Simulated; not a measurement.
Si: field-gradient calculation

The run: field-gradient calculation of Si (Imma, 2 atoms in the cell). Method and program: DFT, PBE, PAW with the program's default frozen-core files, scalar-relativistic, no spin polarisation.

The structure derives from an entry of the Crystallography Open Database. Its volume is 0.97 times that of the source entry. It belongs to a series of runs on one base structure; here: volume scaled by 0.975, PAW files. Figures and captions count atoms from 1; the log counts them from 0 in places.

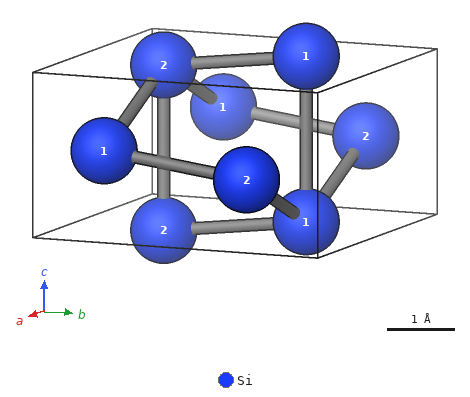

**Figure 1.** The structure as given in the input (ball-and-stick view of the cell 2 times as large as that of the calculation, set on its symmetry axes, seen slightly off an axis; atoms are numbered from 1 in the order of the input).

Input file
```yaml
crystal:
  lattice:
    - [-2.2320831393, 2.3485956976, 1.2642852077]
    - [2.2320831393, -2.3485956976, 1.2642852077]
    - [2.2320831393, 2.3485956976, -1.2642852077]
  atoms:
    - { symbol: Si, position: [0.807, 0.557, 0.25] }
    - { symbol: Si, position: [0.193, 0.443, 0.75] }
kpoints:
  mp_grid: { grid: [16, 16, 16] }
scf:
  occupations: { method: fermi_dirac, width: 0.05 }
hamiltonian:
  xc: pbe
  pseudopotentials: { kind: paw }
output:
  forces: true
  stress: true
  eigenvalues: true
  efg: { contact_densities: true }
  write_density: true
  write_potential: true
  elf: true
  volumetric_format: npy
```

Hardware: 1 thread of Arm Neoverse V1, 112 GiB of memory available, shared host.

Launched with:
```bash
dft run input.yaml --threads 1 --pin off --max-ram 3072MiB --backend cpu --events-out ev --progress --plain --runs-dir out
```

Log
```
Engine: dft, aarch64-unknown-linux-gnu
Pseudopotentials: kind: paw
Pseudopotential: Si, paw, valence charge 4, recommended cutoff 420 eV (normal), Si.paw
Functional definition: PBE
  parameter kappa = 0.804
  parameter beta = 0.06672455060314922
  exchange = pbe_x(kappa = kappa, mu = beta*pi^2/3)
  correlation = pbe_c(beta = beta)
Crystal: 2 atoms, lattice volume = 26.511 Å³
Basis set: ecut = 420 eV, 513 PW (Γ), exchange–correlation on 48×48×48 points (8 copies of the dense FFT grid, shifted against one another)
Bands: 8, of which v1, the nominal top of the filled ones, is band 4 counted from 1 (3 counted from 0)
Symmetry: 8 space group operations
Space group: Imma (ITA 74), of the structure as read, at distance tolerance 3.0e-5 Å
k-points: 621 of 4096
Non-local potential: Si, projectors of the file, l = 0: 2, l = 1: 2, l = 2: 2
PAW form: soft (Blöchl's): semilocal exchange-correlation on the pseudo side does not see the compensation charge
PAW one-centre angular grid: Si, 110 points (default); XC on 64 Gauss nodes
Initial density: superposition of atomic densities (neutral atoms: chi_scale 0, normalization atom), corrected by the library's trained network
Initial wavefunctions: pseudopotential atomic-orbital guess
Functional: x = pbe(κ = 0.804, μ = 0.2195149727645171), c = pbe(β = 0.06672455060314922)
SCF iter   1: F=—  HF=-1270.805797 eV  |F-HF|=—  |Δ(HF+E_count)|=         —  Δρ=2.47e-3  dr2=1.19e-3  ethr=1.77e-3  ⟨swp⟩=5.2  Hψ=40216  notcnv=0
preconditioner: auto → none  [metal: Δε(μ)=0.002 eV  Ē_g=11.057 eV  σ=0.050 eV  W_gap=0.01  n_scr=4 (ndim 8)  ℏωp=20.4 eV  f_vac=0.000  D(μ)=0.74/eV (n_scr^D=4)  sad-step TF]
SCF iter   2: F=—  HF=-1270.805764 eV  |F-HF|=—  |Δ(HF+E_count)|=   3.30e-5  Δρ=1.46e-3  dr2=4.27e-4  ethr=1.49e-5  ⟨swp⟩=1.4  Hψ=10312  notcnv=0
SCF iter   3: F=—  HF=-1270.805708 eV  |F-HF|=—  |Δ(HF+E_count)|=   5.60e-5  Δρ=6.00e-5  dr2=6.35e-7  ethr=5.34e-6  ⟨swp⟩=2.0  Hψ=7414  notcnv=0
SCF iter   4: F=—  HF=-1270.805712 eV  |F-HF|=—  |Δ(HF+E_count)|=   4.25e-6  Δρ=7.32e-6  dr2=1.22e-8  ethr=7.93e-9  ⟨swp⟩=2.5  Hψ=7471  notcnv=0
iter 5 did not close the SCF: its close was put off for the readings that it lacked (scf_convergence_deferred on its scf_iter line)
SCF iter   5: F=-1270.805712 eV  HF=-1270.805712 eV  |F-HF|=1.61e-10  |Δ(HF+E_count)|=   2.14e-9  Δρ=1.14e-6  dr2=1.32e-10  ethr=1.53e-10  ⟨swp⟩=2.2  Hψ=7473  notcnv=0
SCF iter   6: F=-1270.805712 eV  HF=-1270.805712 eV  |F-HF|=6.82e-13  |Δ(HF+E_count)|=  1.85e-10  Δρ=1.02e-7  dr2=1.34e-12  ethr=1.65e-12  ⟨swp⟩=3.9  Hψ=21368  notcnv=0
the search or the solves at the SCF's close seem to have found levels that the self-consistency loop had missed (the run counts 1). By its estimate they hold under 1e-12 electrons; where the run keeps them, the occupations were computed again with them
SCF 1 converged in 6 iterations: F = -1270.805712 eV  dr2 = 1.34e-12
  greatest PAW one-centre occupation: 0.656 electrons in one spin orbital (limit 2), on the Si atom at site 1 (counted from 0), in its partial waves of l = 0
SCF converged after 6 iterations
Free energy (F): -1270.805712 eV
Harris-Foulkes:  -1270.805712 eV  (|F-HF|=6.82e-13)
Internal energy: -1270.799679 eV  (E = F + TS)
E sigma→0 (E₀):  -1270.802696 eV
Entropy (-TS):   -0.006033 eV (-3.017 meV/atom)
Fermi energy:    11.651566 eV
--- Per-component energies (eV) ---
  E_band       = 45.592184
  E_kinetic    = 87.841049
  E_local      = 5.139386  (includes V_loc(G=0)·N_el)
  E_nonlocal   = 52.256757
  E_hartree    = 1.725101
  E_xc         = -114.041655
  E_vxc        = -98.380790  (∫ρ·V_xc dr)
  E_paw        = -1025.337472  (= ΣΔE_a)
  E_vpaw       = -4.714431  (= ΣTr[D̂ρ^β])
  E_aug_tail   = 0.000013  (compensation charges beyond the density's cutoff)
  E_ewald      = -278.382858
  E_smearing   = -0.006033  (= −TS)
  E_closure    = 0.000000  (closes the sum)
  Σ components = -1270.805712   (vs F -1270.805712, Δ=0.00e0)
--- Forces (eV/Å), atoms counted from 1 ---
  atom   1  Si     0.00000000     0.00000000    -0.02843638
  atom   2  Si     0.00000000     0.00000000     0.02843638
  max |Σ_I F_I| component: 0.00e0 eV/Å
--- Stress (GPa, compression-positive) ---
       19.261060       0.000000       0.000000
        0.000000      22.584863       0.000000
        0.000000       0.000000      19.326114
  P = ⅓ Tr σ = 20.3907 GPa (203.907 kbar)
--- PAW observables at the nuclei: V_zz in 10²¹ V/m², potentials from the cell's mean, atoms counted from 1 ---
  atom   1  Si V_zz =    -2.656240   η = 0.2402   by run symmetry: allowed
            electrostatic potential = -1364.058863 V   contact ρ = 12813.465332 e/Å³
  atom   2  Si V_zz =    -2.656240   η = 0.2402   by run symmetry: allowed
            electrostatic potential = -1364.058863 V   contact ρ = 12813.465332 e/Å³
--- Band table (eV; the first three rows and the last of 621) ---
  k-point 0: bands = ["-3.3986", "8.6173", "9.1165", "10.0867", "12.6194", "19.4591", "20.9988", "21.8822"]
  k-point 1: bands = ["-3.3448", "7.9616", "8.9710", "10.6493", "13.0398", "18.7561", "21.2635", "21.8968"]
  k-point 2: bands = ["-3.1833", "6.6961", "9.0760", "11.1921", "14.1993", "17.6170", "20.5996", "21.8092"]
  k-point 620: bands = ["2.3382", "3.3955", "3.7821", "4.0772", "17.5421", "18.2168", "26.2824", "26.9609"]
```

File rho_z.tsv
```
# z_ang	rho[e/angstrom^3]
# format = dft-planar-average/11
# lattice	-2.232083139	2.348595698	1.264285208
# lattice	2.232083139	-2.348595698	1.264285208
# lattice	2.232083139	2.348595698	-1.264285208
# sites	2
# site	14	0.000000000	1.174297849	1.408413721
# site	14	2.232083139	1.174297849	-0.144128514
0.000000	3.339226e-1
0.144917	3.299666e-1
0.289834	3.186724e-1
0.434751	3.023734e-1
0.579667	2.854818e-1
0.724584	2.729496e-1
0.869501	2.683483e-1
1.014418	2.729496e-1
1.159335	2.854818e-1
1.304252	3.023734e-1
1.449168	3.186724e-1
1.594085	3.299666e-1
1.739002	3.339226e-1
1.883919	3.299666e-1
2.028836	3.186724e-1
2.173753	3.023734e-1
2.318670	2.854818e-1
2.463586	2.729496e-1
2.608503	2.683483e-1
2.753420	2.729496e-1
2.898337	2.854818e-1
3.043254	3.023734e-1
3.188171	3.186724e-1
3.333087	3.299666e-1
```

File v_z.tsv
```
# z_ang	v_es[eV]	v_tot[eV]
# format = dft-planar-average/11
# xc	pbe
# density_cutoff_ev	1680
# datasets	Si=:simpson_from_first_knot:soft
# lattice	-2.232083139	2.348595698	1.264285208
# lattice	2.232083139	-2.348595698	1.264285208
# lattice	2.232083139	2.348595698	-1.264285208
# sites	2
# site	14	0.000000000	1.174297849	1.408413721
# site	14	2.232083139	1.174297849	-0.144128514
0.000000	6.329414e0	-4.957127e0
0.144917	5.600687e0	-5.640255e0
0.289834	3.877287e0	-7.397194e0
0.434751	1.842346e0	-9.631061e0
0.579667	-5.311495e-4	-1.167590e1
0.724584	-1.267331e0	-1.306374e1
0.869501	-1.718732e0	-1.355402e1
1.014418	-1.267331e0	-1.306374e1
1.159335	-5.311495e-4	-1.167590e1
1.304252	1.842346e0	-9.631061e0
1.449168	3.877287e0	-7.397194e0
1.594085	5.600687e0	-5.640255e0
1.739002	6.329414e0	-4.957127e0
1.883919	5.600687e0	-5.640255e0
2.028836	3.877287e0	-7.397194e0
2.173753	1.842346e0	-9.631061e0
2.318670	-5.311495e-4	-1.167590e1
2.463586	-1.267331e0	-1.306374e1
2.608503	-1.718732e0	-1.355402e1
2.753420	-1.267331e0	-1.306374e1
2.898337	-5.311495e-4	-1.167590e1
3.043254	1.842346e0	-9.631061e0
3.188171	3.877287e0	-7.397194e0
3.333087	5.600687e0	-5.640255e0
```

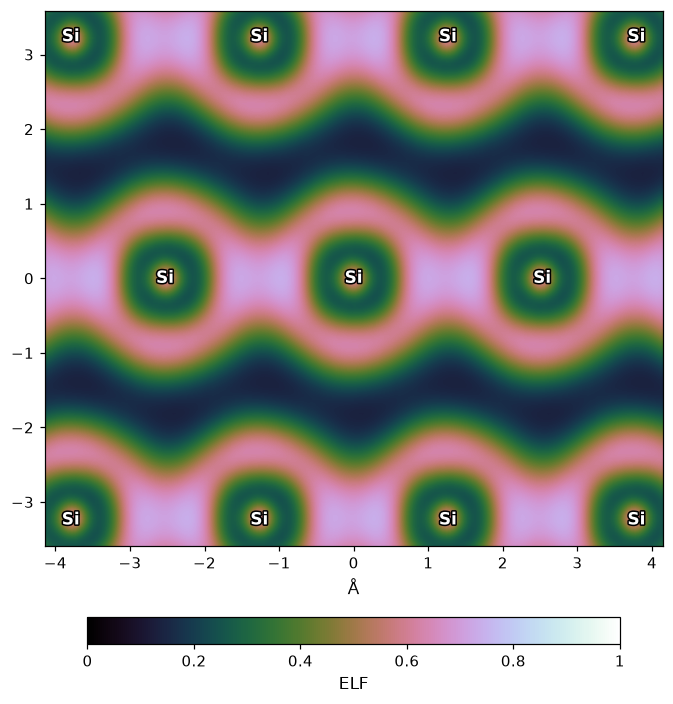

**Figure 2.** Electron localisation function on the (110) plane of the conventional cell. The section cuts through Si sites. Si–Si (2.53 Å): the ELF peaks at about 0.75 between the atoms (a covalent bond). The fields are those of the smooth PAW valence density.

Summary

```json
{"quantity": "outcome", "value": "converged"}
{"quantity": "space group (tolerance 0.01 Å)", "value": "Imma (74)"}
{"quantity": "electrons treated", "value": "8"}
{"quantity": "free energy", "value": "−1270.8057 eV"}
{"quantity": "Fermi energy", "value": "11.652 eV"}
{"quantity": "pressure", "value": "20.39 GPa"}
{"quantity": "field gradient V_zz (10²¹ V/m²)", "value": "Si −2.66, Si −2.66"}
{"quantity": "largest force (length of the vector)", "value": "0.028 eV/Å"}
{"quantity": "wall time", "value": "14 s"}
{"quantity": "peak memory", "value": "0.42 GiB"}
```

The cell is under a pressure of 20 GPa at this level, so it is not at its equilibrium volume.
